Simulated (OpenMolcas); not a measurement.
## Multiconfigurational calculation for Ni²⁺

System: Ni²⁺, among 4 point charges of −1.5 e at 1.9 Å, square (D4h), whose field is part of the energies.
Method: state-averaged SS-CASPT2, IPEA shift 0.25, imaginary shift 0.1 hartree, closed shells 3s 3p correlated, active space 8 electrons in the shell 3d, basis ANO-RCC-VDZP, DKH2 scalar Hamiltonian, spin-orbit coupling by RASSI with atomic mean-field integrals (OpenMolcas).

### Input file
```
&GATEWAY
Coord
1

Ni 0.0 0.0 0.0
Basis=ANO-RCC-VDZP
Group=XYZ
NoMove
AngMom=0.0 0.0 0.0
AMFI
XField
2 Angstrom 0
1.900000 0.000000 0.000000 -1.500000
0.000000 1.900000 0.000000 -1.500000
&SEWARD
&RASSCF
FileOrb=start.orb
Symmetry=1
Spin=3
nActEl=8 0 0
Inactive=3 6
Ras2=5 0
CIRoot=10 10 1
SDav=10
CIMx=300
Iter=120 100
PrWF=0.3
OrbListing=Nothing
MaxOrb=0
>>> COPY $Project.JobIph JOB001
&RASSCF
FileOrb=start.orb
Symmetry=1
Spin=1
nActEl=8 0 0
Inactive=3 6
Ras2=5 0
CIRoot=15 15 1
SDav=15
CIMx=300
Iter=120 100
PrWF=0.3
OrbListing=Nothing
MaxOrb=0
LevShft=1.5
>>> COPY $Project.JobIph JOB002
&RASSI
NrOfJobIphs=2 10 15
1 2 3 4 5 6 7 8 9 10
1 2 3 4 5 6 7 8 9 10 11 12 13 14 15
IphNames
JOB001
JOB002
EJob
SpinOrbit
DIPRint=1.0
SOCoupling=1000.0
Subsets=2
Property=9
'ANGMOM' 1 'ANGMOM' 2 'ANGMOM' 3 'MLTPL  1' 1 'MLTPL  1' 2 'MLTPL  1' 3
'AMFI' 1 'AMFI' 2 'AMFI' 3
SOProperty=3
'ANGMOM' 1 'ANGMOM' 2 'ANGMOM' 3
>>> COPY JOB001 $Project.JobIph
&CASPT2
Multistate=10 1 2 3 4 5 6 7 8 9 10
NoMult
Frozen=2 3
IPEA=0.25
Imaginary=0.1
MaxIter=60
WThr=0.0 0.3 0.05
PrWF=0.5
NoMix
>>> COPY JOB002 $Project.JobIph
&CASPT2
Multistate=15 1 2 3 4 5 6 7 8 9 10 11 12 13 14 15
NoMult
Frozen=2 3
IPEA=0.25
Imaginary=0.1
MaxIter=60
WThr=0.0 0.3 0.05
PrWF=0.5
NoMix
```

The file start.orb holds starting orbitals from an earlier step. A driver script formed the levels outside the program, from RASSI's spin-orbit matrix and the CASPT2 energies (for multi-state variants, the effective Hamiltonian), averaged over the components of each term or state. The log and the time are those of the CASPT2 step.

Run as:
```bash
OMP_NUM_THREADS=1 MOLCAS_MEM=1689 MOLCAS_PROJECT=a pymolcas a.inp > a.log  # once for each step of the input, in one work folder
```

### Log (extracts)
```
--- CASPT2 ---
Orbital specifications:
      -----------------------

      Symmetry species                           1   2
                                                ag  au
      Frozen orbitals                            2   3
      Inactive orbitals                          1   3
      Active orbitals                            5   0
      Secondary orbitals                         7  13
      Deleted orbitals                           0   0
      Number of basis functions                 15  19
Type of calculation                        SS-CASPT2
      Fock operator                              state-specific
      IPEA shift                                 0.25
      Real shift                                 0.00
      Imaginary shift                            0.10
      The input orbitals will be transformed to quasi-canonical
Reference energy:       -1521.5617930011
      E2 (Non-variational):      -0.4728698557
      Shift correction:          -0.0001431595
      E2 (Variational):          -0.4730130152
      Total energy:           -1522.0348060163
      Residual norm:              0.0000004740
      Reference weight:           0.93162
      Contributions to the CASPT2 correlation energy
      Active & Virtual Only:         -0.2376949808
      One Inactive Excited:          -0.1806220449
      Two Inactive Excited:          -0.0545528300
Reference energy:       -1521.5617930011
      E2 (Non-variational):      -0.4728698507
      Shift correction:          -0.0001431595
      E2 (Variational):          -0.4730130101
      Total energy:           -1522.0348060113
      Residual norm:              0.0000004740
      Reference weight:           0.93162
      Contributions to the CASPT2 correlation energy
      Active & Virtual Only:         -0.2376949771
      One Inactive Excited:          -0.1806220446
      Two Inactive Excited:          -0.0545528290
::    CASPT2 Root  1     Total energy:  -1522.03480602
::    CASPT2 Root  2     Total energy:  -1522.03480601
::    CASPT2 Root  3     Total energy:  -1522.01976686
::    CASPT2 Root  4     Total energy:  -1522.03068420
::    CASPT2 Root  5     Total energy:  -1522.01088680
::    CASPT2 Root  6     Total energy:  -1522.01088680
::    CASPT2 Root  7     Total energy:  -1521.99883498
::    CASPT2 Root  8     Total energy:  -1521.95322332
::    CASPT2 Root  9     Total energy:  -1521.90511344
::    CASPT2 Root 10     Total energy:  -1521.90511354
--- CASPT2 ---
Orbital specifications:
      -----------------------

      Symmetry species                           1   2
                                                ag  au
      Frozen orbitals                            2   3
      Inactive orbitals                          1   3
      Active orbitals                            5   0
      Secondary orbitals                         7  13
      Deleted orbitals                           0   0
      Number of basis functions                 15  19
Type of calculation                        SS-CASPT2
      Fock operator                              state-specific
      IPEA shift                                 0.25
      Real shift                                 0.00
      Imaginary shift                            0.10
      The input orbitals will be transformed to quasi-canonical
Reference energy:       -1521.5047057354
      E2 (Non-variational):      -0.4811234943
      Shift correction:          -0.0001427996
      E2 (Variational):          -0.4812662939
      Total energy:           -1521.9859720293
      Residual norm:              0.0000000829
      Reference weight:           0.93109
      Contributions to the CASPT2 correlation energy
      Active & Virtual Only:         -0.2420762227
      One Inactive Excited:          -0.1800154656
      Two Inactive Excited:          -0.0590318060
Reference energy:       -1521.4851060673
      E2 (Non-variational):      -0.4813437959
      Shift correction:          -0.0001439612
      E2 (Variational):          -0.4814877572
      Total energy:           -1521.9665938245
      Residual norm:              0.0000002735
      Reference weight:           0.93066
      Contributions to the CASPT2 correlation energy
      Active & Virtual Only:         -0.2415749902
      One Inactive Excited:          -0.1857151255
      Two Inactive Excited:          -0.0540536802
::    CASPT2 Root  1     Total energy:  -1521.98597203
::    CASPT2 Root  2     Total energy:  -1521.96659382
::    CASPT2 Root  3     Total energy:  -1521.96993551
::    CASPT2 Root  4     Total energy:  -1521.96993550
::    CASPT2 Root  5     Total energy:  -1521.95003724
::    CASPT2 Root  6     Total energy:  -1521.94994897
::    CASPT2 Root  7     Total energy:  -1521.93573395
::    CASPT2 Root  8     Total energy:  -1521.92418017
::    CASPT2 Root  9     Total energy:  -1521.92418017
::    CASPT2 Root 10     Total energy:  -1521.88899652
::    CASPT2 Root 11     Total energy:  -1521.88712439
::    CASPT2 Root 12     Total energy:  -1521.86595577
::    CASPT2 Root 13     Total energy:  -1521.86595577
::    CASPT2 Root 14     Total energy:  -1521.86022239
::    CASPT2 Root 15     Total energy:  -1521.76669455
```

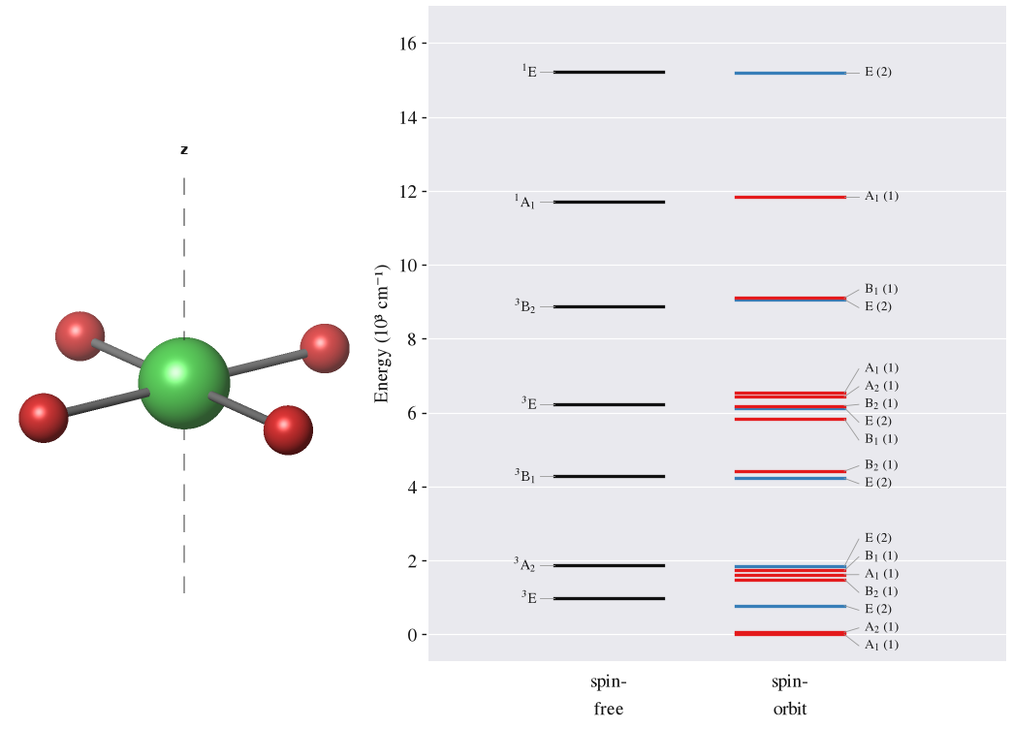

Fig. 1: Ni²⁺ (3d⁸) among 4 point charges of −1.5 e at 1.9 Å, arranged as: square (D4h), with its levels. Labels give the representation in O, Td, D4 or D3 as the site allows (double group for half-integer spin) where it could be assigned and, in brackets, the degeneracy; spin-free states, where drawn, share the zero of the spin-orbit levels. The ground level is A₁, non-degenerate, 100 % from states of spin multiplicity 3. The next level lies at 59 cm⁻¹ (A₂). The lowest spin-free state is ³E, from the free-ion F term; of the same spin there follow at 905 cm⁻¹ (³A₂), 3,300 cm⁻¹ (³B₁) and 5,250 cm⁻¹ (³E) above it.

### Results in brief

- outcome: converged
- energy of the lowest spin-free term: −1522.03481 hartree
- energy of the lowest spin-orbit level: −1522.03926 hartree
- CASPT2 correlation energy: −0.4730 hartree
- largest spread among components of a term: 0.0 cm⁻¹
- lowest reference weight: 0.925
- hardware: 1 thread of Arm Neoverse V1, 24 GiB of memory available, shared host
- wall time: 1.8 s

### Remarks

Limits: point charges lack covalency, field too small at true ligand charges.
